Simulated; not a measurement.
# H_N (+1) in a 72-atom cell of GaN (P6_3mc)

Aim: the structure, spin and electronic states of H_N in GaN (P6_3mc) with charge +1. The model is a cell of 72 host atoms with 1 N taken out and 1 H put in.

Method: plane-wave PAW DFT, r2SCAN and HSE06; relaxation and single points of a defect supercell at fixed charge in a uniform background.

## (1) The starting structure

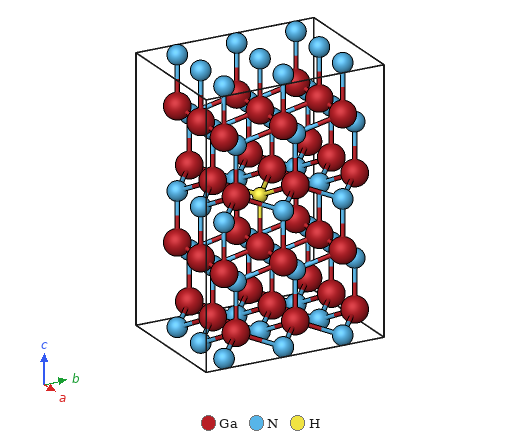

The starting structure, seen slightly off an axis (gallium red, nitrogen blue, hydrogen yellow). Some periodic images of atoms are drawn too.

The cell holds 72 atoms: 36 Ga, 35 N and 1 H. Its edges and angles: a = 9.550 Å, b = 9.550 Å, c = 10.368 Å, α = 90.0°, β = 90.0°, γ = 120.0°. It derives from GaN (space group P6_3mc). Nearest the centre at fractional (0.556, 0.444, 0.438): H35 at 0.00 Å, Ga26 at 1.95 Å, Ga58 at 1.95 Å, Ga34 at 1.95 Å, Ga33 at 1.95 Å, N28 at 3.18 Å, N32 at 3.18 Å, N60 at 3.18 Å. The cell carries charge +1.

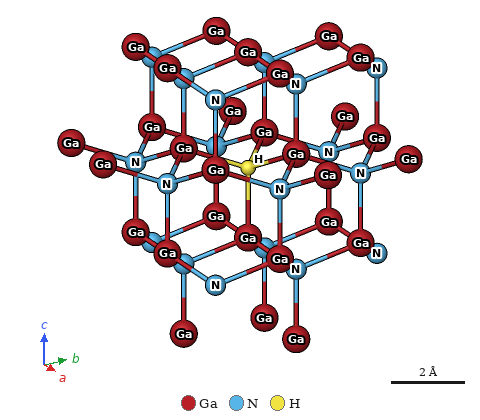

The atoms within 5 Å of the centre.

As a file:

```xyz
72
Lattice="9.5498 0.0000 0.0000 -4.7749 8.2704 0.0000 0.0000 0.0000 10.3677" Properties=species:S:1:pos:R:3 pbc="T T T"
Ga    1.5916    0.9189    2.5873
Ga    0.0000    1.8378    5.1792
N     1.5916    0.9189    4.5405
N     0.0000    1.8378    1.9486
Ga    1.5916    0.9189    7.7711
Ga    0.0000    1.8378   10.3630
N     1.5916    0.9189    9.7243
N     0.0000    1.8378    7.1324
Ga    0.0000    3.6757    2.5873
Ga   -1.5917    4.5947    5.1792
N     0.0000    3.6757    4.5405
N    -1.5917    4.5947    1.9486
Ga    0.0000    3.6757    7.7711
Ga   -1.5917    4.5947   10.3630
N     0.0000    3.6757    9.7243
N    -1.5917    4.5947    7.1324
Ga   -1.5917    6.4325    2.5873
Ga   -3.1833    7.3515    5.1792
N    -1.5917    6.4325    4.5405
N    -3.1833    7.3515    1.9486
Ga   -1.5917    6.4325    7.7711
Ga   -3.1833    7.3515   10.3630
N    -1.5917    6.4325    9.7243
N    -3.1833    7.3515    7.1324
Ga    4.7750    0.9189    2.5873
Ga    3.1832    1.8378    5.1792
N     4.7750    0.9189    4.5405
N     3.1832    1.8378    1.9486
Ga    4.7750    0.9189    7.7711
Ga    3.1832    1.8378   10.3630
N     4.7750    0.9189    9.7243
N     3.1832    1.8378    7.1324
Ga    3.1833    3.6757    2.5873
Ga    1.5916    4.5947    5.1792
H     3.1833    3.6757    4.5405
N     1.5916    4.5947    1.9486
Ga    3.1833    3.6757    7.7711
Ga    1.5916    4.5947   10.3630
N     3.1833    3.6757    9.7243
N     1.5916    4.5947    7.1324
Ga    1.5917    6.4325    2.5873
Ga    0.0000    7.3515    5.1792
N     1.5917    6.4325    4.5405
N     0.0000    7.3515    1.9486
Ga    1.5917    6.4325    7.7711
Ga    0.0000    7.3515   10.3630
N     1.5917    6.4325    9.7243
N     0.0000    7.3515    7.1324
Ga    7.9582    0.9189    2.5873
Ga    6.3666    1.8378    5.1792
N     7.9582    0.9189    4.5405
N     6.3666    1.8378    1.9486
Ga    7.9582    0.9189    7.7711
Ga    6.3666    1.8378   10.3630
N     7.9582    0.9189    9.7243
N     6.3666    1.8378    7.1324
Ga    6.3666    3.6757    2.5873
Ga    4.7749    4.5947    5.1792
N     6.3666    3.6757    4.5405
N     4.7749    4.5947    1.9486
Ga    6.3666    3.6757    7.7711
Ga    4.7749    4.5947   10.3630
N     6.3666    3.6757    9.7243
N     4.7749    4.5947    7.1324
Ga    4.7749    6.4325    2.5873
Ga    3.1833    7.3515    5.1792
N     4.7749    6.4325    4.5405
N     3.1833    7.3515    1.9486
Ga    4.7749    6.4325    7.7711
Ga    3.1833    7.3515   10.3630
N     4.7749    6.4325    9.7243
N     3.1833    7.3515    7.1324
```

The host's dielectric constants go in as inputs: (5.83, 5.83, 6.02) for the electrons alone, (10.10, 10.10, 11.19) with the ions, computed on the host (DFPT, PBEsol).

The cell's shortest repeat is 9.5 Å.

The run is spin-polarised, with the moment locked to 1 μB.

## (2) Geometry, r2SCAN

Random displacements of about 0.05 Å break the site symmetry at the start, so that the relaxation can reach a distorted minimum if there is one. Forces are taken at one point at (¼, ¼, ¼). The cell holds 1 electron fewer than the neutral one, with a uniform background that keeps it neutral on the whole. The electron count is odd, so at least one spin is unpaired; this run locks the moment at 1 μB.

qp1_M1.relax/input.yaml

```yaml
crystal:
  lattice:
    - [3.18327261, 0.0, 0.0]
    - [-1.5916363, 2.75679494, 0.0]
    - [0.0, 0.0, 5.18383173]
  atoms:
    - { symbol: Ga, position: [0.666667, 0.333333, 0.499106] }
    - { symbol: Ga, position: [0.333333, 0.666667, 0.999106] }
    - { symbol: "N", position: [0.666667, 0.333333, 0.875894] }
    - { symbol: "N", position: [0.333333, 0.666667, 0.375894] }
  supercell: [3, 3, 2]
  defects: [{ substitution: { at: 34, symbol: H } }]
total_charge: 1
basis:
  ecutwfc: 500
  xc_grid: 2
hamiltonian:
  xc: r2scan
  pseudopotentials: { kind: paw, paw: { folder: soft_1 } }
kpoints:
  mp_grid: { grid: [1, 1, 1], shift: [0.25, 0.25, 0.25] }
magnetization:
  spin_polarized: true
  initial_magnetization: 1
  spin_locking: { lock_magnetization: hard }
scf:
  occupations: { method: fixed }
  max_iter: 60
output:
  forces: true
  charged_corrections:
    epsilon: [5.83, 5.83, 6.02]
    static_epsilon: [10.1, 10.1, 11.19]
    defect_position: [0.555556, 0.444444, 0.437947]
relax:
  f_tol: 0.02
  max_steps: 60
  random_displacement: { amplitude: 0.05, seed: 1448 }
checkpoint:
  write: "../qp1_M1.relax.run"
  compress: false
  write_wavefunctions: true
  write_every: 100000
```

Command:

```console
> dft run input.yaml --threads 32 --pin off --max-ram 84787MiB --backend cuda --events-out ev --progress --plain --runs-dir out --max-vram 78GiB
```

Numbers of over 12 decimals in the logs are rounded to 6 here.

Log:

```text
[... repeated set-up lines and file paths are left out, and long positions are rounded to six places ...]
Warning: This run holds its total moment fixed (magnetization.spin_locking.lock_magnetization: hard) and mixes its density by anderson or broyden (scf.mixing.algorithm, typed or taken by auto). [...]
Engine: dft, aarch64-unknown-linux-gnu
Pseudopotentials: kind: paw
Pseudopotential: Ga, paw, valence charge 13, recommended cutoff 500 eV (meta_gga), soft_1/Ga.paw
Pseudopotential: N, paw, valence charge 5, recommended cutoff 500 eV (meta_gga), soft_1/N.paw
Pseudopotential: H, paw, valence charge 1, recommended cutoff 500 eV (meta_gga), soft_1/H.paw
Functional definition: r2SCAN
  parameter k0 = 0.174
  parameter k1 = 0.065
  parameter a1 = 4.9479
  exchange = r2scan_x(k0 = k0, k1 = k1, a1 = a1)
  correlation = r2scan_c
[...]
Crystal: 72 atoms, lattice volume = 818.845 Å³
Basis set: ecut = 500 eV, 20899 PW (Γ), exchange–correlation on 144×144×160 points (8 copies of the dense FFT grid, shifted against one another)
Bands: 394, of which v1, the nominal top of the filled ones, is band 322 counted from 1 (321 counted from 0)
Symmetry: 1 space group operations
k-points: 1
Non-local potential: Ga, projectors of the file, l = 0: 2, l = 1: 2, l = 2: 3, l = 3: 1
Non-local potential: N, projectors of the file, l = 0: 2, l = 1: 2, l = 2: 1
Non-local potential: H, projectors of the file, l = 0: 2, l = 1: 1
PAW form: soft (Blöchl's): semilocal exchange-correlation on the pseudo side does not see the compensation charge
PAW frozen core: Ga, regenerated for the run's functional (the file was generated under x = pbe(κ = 0.804, μ = 0.219515), c = pbe(β = 0.066725))
PAW frozen core: N, regenerated for the run's functional (the file was generated under x = pbe(κ = 0.804, μ = 0.219515), c = pbe(β = 0.066725))
PAW one-centre angular grid: Ga, 590 points (default); XC on 160 Gauss nodes
PAW one-centre angular grid: N, 302 points (default); XC on 160 Gauss nodes
PAW one-centre angular grid: H, 302 points (default); XC on 160 Gauss nodes
Initial density: superposition of atomic densities (chi_scale 0.1, normalization cell, long waves kept (reshape's long-wave potential 0.27 eV rms))
Starting moments: Σ|m| = 1 μB on 72 of 72 sites
Initial wavefunctions: pseudopotential atomic-orbital guess
[...]
Functional: x = r2scan, c = r2scan; τ floored in thin density (d = 2e-4 eV/Å³)
SCF iter   1: F=—  HF=-150005.052021 eV  |Δ(HF+E_count)|=         —  Δρ=6.03e-2 (↑5.82e-2 ↓6.03e-2)  dr2=8.87e1  dr2_τ=2.44e0  dr2_m=6.93e-2  M=1.000 μB ∫|m|=1.068 μB  Hψ=2066
preconditioner: auto → Resta (q_TF=auto, 2.621 Å⁻¹)  ε∞=4.4  [insulator: Δε(μ)=0.236 eV  Ē_g=17.970 eV  n_scr=236 (ndim 8)  ℏωp=32.9 eV  f_vac=0.000  ε∞_Penn≈4.4]
spin=Collinear: Resta preconditioning applied to the charge; magnetization (m = ρ↑ − ρ↓) channel mixes plain (no charge-response kernel on spin).
SCF iter   2: F=—  HF=-149990.013667 eV  |Δ(HF+E_count)|=    1.50e1  Δρ=3.78e-2 (↑3.78e-2 ↓3.75e-2)  dr2=3.17e1  dr2_τ=1.28e-1  dr2_m=2.60e-3  M=1.000 μB ∫|m|=1.206 μB  Hψ=1495  κ⁻¹=1.0e0(r=1)
[...]
SCF iter  13: F=-149986.915622 eV  HF=-149986.915615 eV  |Δ(HF+E_count)|=   1.50e-5  Δρ=1.58e-5 (↑1.54e-5 ↓1.58e-5)  dr2=3.35e-6  dr2_τ=3.25e-8  dr2_m=6.16e-8  M=1.000 μB ∫|m|=1.173 μB  Hψ=2084
SCF 1 converged in 13 iterations: F = -149986.915622 eV  dr2 = 3.35e-6
  greatest PAW one-centre occupation: 0.994 electrons in one spin orbital (limit 2), on the Ga atom at site 17 (counted from 0), in its partial waves of l = 2
relax step   1: F+E_penalty+E_count = -149986.91562160 eV  Δ(F+E_penalty+E_count) = +0.000e0 eV  max|allowed force component| = 2.029e0 eV/Å  Δτ_max = 0.0000 Å  (13 SCF iters, dr2 threshold 1.00e-5 eV, accepted)
[...]
Starting moments: Σ|m| = 1 μB on 72 of 72 sites; this step starts from the density that it was given
[...]
SCF 2 converged in 8 iterations: F = -149988.627204 eV  dr2 = 3.58e-5
[...]
SCF 3 converged in 8 iterations: F = -149989.107054 eV  dr2 = 6.83e-6
[...]
SCF 4 converged in 8 iterations: F = -149989.239363 eV  dr2 = 4.61e-6
[...]
SCF 5 converged in 7 iterations: F = -149989.325062 eV  dr2 = 1.43e-5
[...]
SCF 6 converged in 8 iterations: F = -149989.352737 eV  dr2 = 2.53e-6
[...]
SCF 7 converged in 8 iterations: F = -149989.371838 eV  dr2 = 1.91e-6
[...]
SCF 8 converged in 7 iterations: F = -149989.382251 eV  dr2 = 4.19e-6
[...]
SCF 9 converged in 9 iterations: F = -149989.372140 eV  dr2 = 1.22e-6
[...]
SCF 10 converged in 11 iterations: F = -149989.379746 eV  dr2 = 2.60e-8
[...]
SCF 11 converged in 10 iterations: F = -149989.384712 eV  dr2 = 2.41e-8
[...]
iter 1 solved again at ethr=3.82e-12 eV; its pass at ethr=3.10e-3 eV (dr2=2.46e-8 eV) is discarded
SCF iter   1: F=—  HF=-149989.384712 eV  |Δ(HF+E_count)|=         —  Δρ=1.00e-6 (↑1.00e-6 ↓9.85e-7)  dr2=2.41e-8  dr2_τ=1.21e-10  dr2_m=1.72e-10  M=1.000 μB ∫|m|=1.128 μB  Hψ=2837
[...]
SCF iter   2: F=-149989.384712 eV  HF=-149989.384712 eV  |Δ(HF+E_count)|=   1.11e-8  Δρ=7.69e-7 (↑7.68e-7 ↓7.69e-7)  dr2=1.44e-8  dr2_τ=6.13e-11  dr2_m=1.05e-11  M=1.000 μB ∫|m|=1.128 μB  Hψ=1440
SCF 12 converged in 2 iterations: F = -149989.384712 eV  dr2 = 1.44e-8
[...]
NSCF: frozen V_eff on 1 k-points
the band table was solved once a step of the walk had ended and its energy, with any forces and stress, was formed, with the checks that follow a solve (2853 applications of the Hamiltonian). They found nothing against the state; [...]
SCF converged after 2 iterations
Stability not checked: this state was not tested for a lower state beside it, because the mixer in use, unlike msr1, does not test its closes by its own steps (another_mixer; see scf.mixing.algorithm and scf.lower_state_search)
Magnetization: 1.0000 μB (322.0000 up, 321.0000 down)
Absolute magnetization: 1.1290 μB (∫|ρ↑−ρ↓|, with the PAW one-centre terms)
Spin contamination: 0.0042 ħ² per cell (⟨S²⟩ above its minimum at these occupations)
Per-site moments (μB) at R_I (Å): [(-0.000239668, 0.798929), (-2.454869094340056e-6, 0.801244), (0.00628539, 0.784811), [... 6 left out ...]
Free energy (F): -149989.384712 eV
Harris-Foulkes:  -149989.384712 eV  (|F-HF|=1.12e-8)
Internal energy: -149989.384712 eV  (E = F + TS)
E sigma→0 (E₀):  -149989.384712 eV
Fermi energy:    10.825864 (↑ 10.825864, ↓ 9.030493) eV
--- Per-component energies (eV) ---
  E_band       = -610.463559
  E_kinetic    = 8527.637331
  E_local      = -51314.908378  (includes V_loc(G=0)·N_el)
  E_nonlocal   = -1948.103783
  E_hartree    = 32528.195669
  E_xc         = -4111.984252
  E_vxc        = -4957.429547  (∫ρ·V_xc dr)
  E_paw        = -76954.786019  (= ΣΔE_a)
  E_vpaw       = -16243.949807  (= ΣTr[D̂ρ^β])
  E_aug_tail   = 0.000793  (compensation charges beyond the density's cutoff)
  E_vtau       = 269.898133  (kinetic-family band-sum trace: ∫τ·v_τ [+ j·A + Jᵃ·Aᵃ] dr)
  E_ewald      = -56690.890952
  E_core_change = -24.545120  (= ΣΔE_core)
  E_smearing   = -0.000000  (= −TS)
  E_closure    = 0.000000  (closes the sum)
  E_deformation_potential = 17.997330  (in the stress; not in F)
  Σ components = -149989.384712   (vs F -149989.384712, Δ=0.00e0)
--- Forces (eV/Å), atoms counted from 1 ---
  atom   1  Ga    -0.00348207    -0.00624840     0.00026114
  atom   2  Ga     0.00054375    -0.00639790     0.00159601
  [... 4 atoms left out ...]
  [... 66 more lines of this table ...]
  max |Σ_I F_I| component: 4.90e-3 eV/Å
--- Charged-cell corrections in eV (Makov–Payne, q = +1.000 e, ε = [10.100, 10.100, 11.190]) ---
  F (periodic)     = -149989.384712  (uncorrected; the corrections below are reported, never added to it)
  E_corr1          = +0.209877  (monopole, q²α_M/2ε̄L, of the cell on which ε is isotropic)
  F Makov-Payne    = -149989.174835  (F + E_corr1; no measured alignment; for a localised charge, not one spread in a band: unchecked)
  no potential alignment in this run, which stands beside a crystal: run the host's input off dft write-host-input, and read the two finished runs by dft place-levels (neither reads a slab, a wire or a sheet, whose cell leaves a vacuum)
--- Band table (eV) ---
  k-point 0 ↑: bands = ["-7.2177", "-7.0194", "-7.0027", "-6.9374", "-6.7959", "-6.7603", "-6.6570", "-6.6375", "-6.5982", "-6.5533", [... rest cut ...]
  k-point 0 ↓: bands = ["-7.2024", "-7.0037", "-6.9891", "-6.9197", "-6.7766", "-6.7491", "-6.6354", "-6.6197", "-6.5851", "-6.5331", [... rest cut ...]
--- Relaxed structure (11 steps of the walk, 9 accepted, 0 SCFs on fresh bases) ---
  F+E_penalty+E_count = -149989.38471194 eV   max|allowed force component| = 1.817e-2 eV/Å
  atoms:
    - { symbol: Ga, position: [0.219452, 0.108136, 0.248432] }
    - { symbol: Ga, position: [0.112945, 0.224967, 0.500673] }
    [... 4 atoms left out ...]
  [... 66 more lines of this table ...]
```

It took 15 s on 1 × NVIDIA GB200 with 32 threads of Arm Neoverse V2, shared host; peak memory 2.4 GiB.

Step by step:

| step | energy less that of the first step (eV) | largest force component (eV/Å) |
| --- | --- | --- |
| 1 | 0.0000 | 2.0288 |
| 2 | -1.7116 | 1.0610 |
| 3 | -2.1914 | 0.4209 |
| 4 | -2.3237 | 0.5019 |
| 5 | -2.4094 | 0.2600 |
| 6 | -2.4371 | 0.2194 |
| 7 | -2.4562 | 0.1816 |
| 8 | -2.4666 | 0.0815 |
| 9 | -2.4565 | 0.1300 |
| 10 | -2.4641 | 0.1469 |
| 11 | -2.4691 | 0.0182 |

Relaxation steps 9, 10 were tried and not accepted.

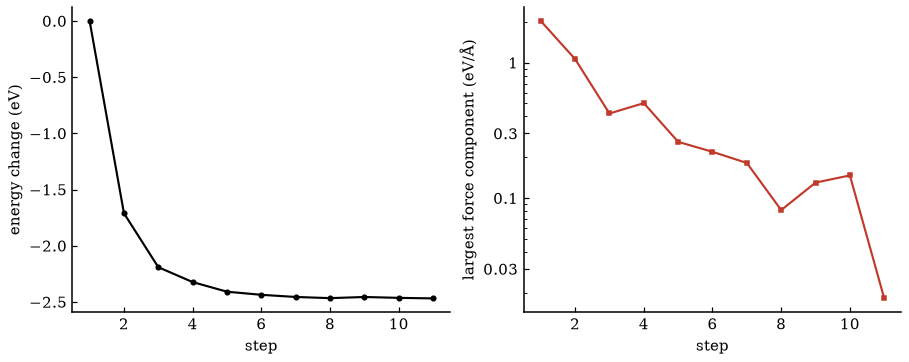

Energy and largest force along the relaxation.

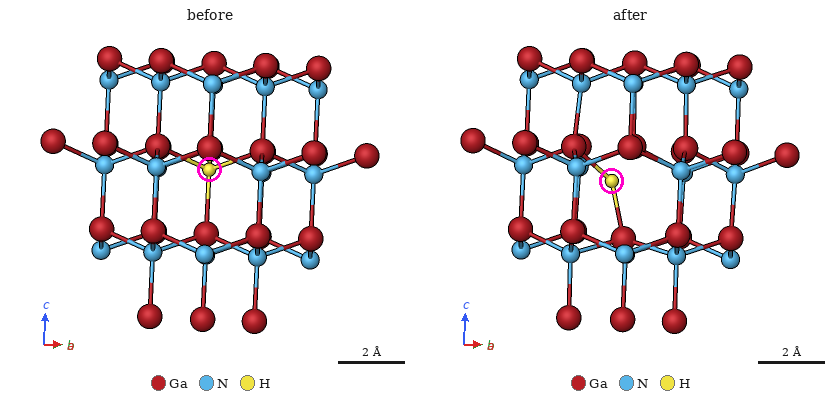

Before and after: the atoms that start within 5 Å of the centre. H35, which moves most, is ringed if it is among them.

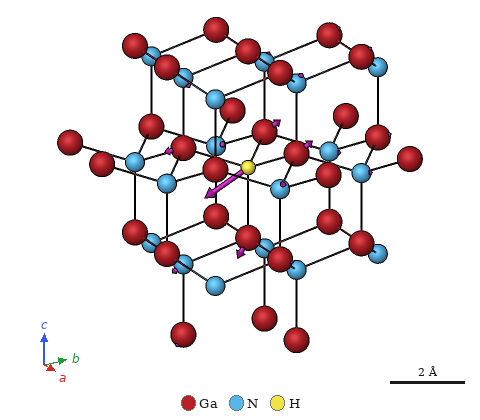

Displacements in the relaxation from the typed sites near the centre, exaggerated, the mean shift taken out; the longest in the cell stands for 0.65 Å.

The atoms that moved most (Å, from the sites as typed, ahead of the random displacement, the mean shift of all atoms taken out):

| atom | dx | dy | dz | length |
| --- | --- | --- | --- | --- |
| H35 | -0.114 | -0.520 | -0.373 | 0.650 |
| Ga33 | -0.009 | -0.082 | -0.158 | 0.179 |
| Ga34 | -0.015 | 0.118 | 0.077 | 0.142 |
| Ga58 | -0.003 | 0.114 | 0.081 | 0.140 |
| Ga26 | -0.013 | -0.125 | -0.023 | 0.128 |
| N28 | 0.001 | -0.073 | -0.051 | 0.089 |
| N11 | 0.057 | 0.030 | 0.021 | 0.068 |
| N59 | -0.052 | 0.035 | 0.021 | 0.066 |

The largest force component ends at 0.0182 eV/Å, within the tolerance of 0.02 eV/Å. The energy fell by 2.47 eV, counted from the randomly displaced start.

Neighbours of H35 at the end:

| atom | distance (Å) |
| --- | --- |
| Ga26 | 1.752 |
| Ga33 | 1.796 |
| Ga34 | 2.417 |
| Ga58 | 2.551 |
| N28 | 2.664 |
| N3 | 2.732 |
| N27 | 2.840 |
| N36 | 3.004 |

(Continued in part 2 of 2.)

[Logs are printed without paths, hosts, clocks, repeated set-up lines and the standing remarks that a program may print on its own settings, such as how far it seeks lower states.]

[Hosts, paths, dates, database ids (printed as entryN), source tags and the programs' standing remarks are cut or masked in the printed files.]

[A defect's name tells the site on which it was built; relaxed atoms can leave that site.]

[For some hosts the program warned that the k-mesh of the response run may be too coarse for force constants and the static dielectric constant; such warnings are not shown here.]
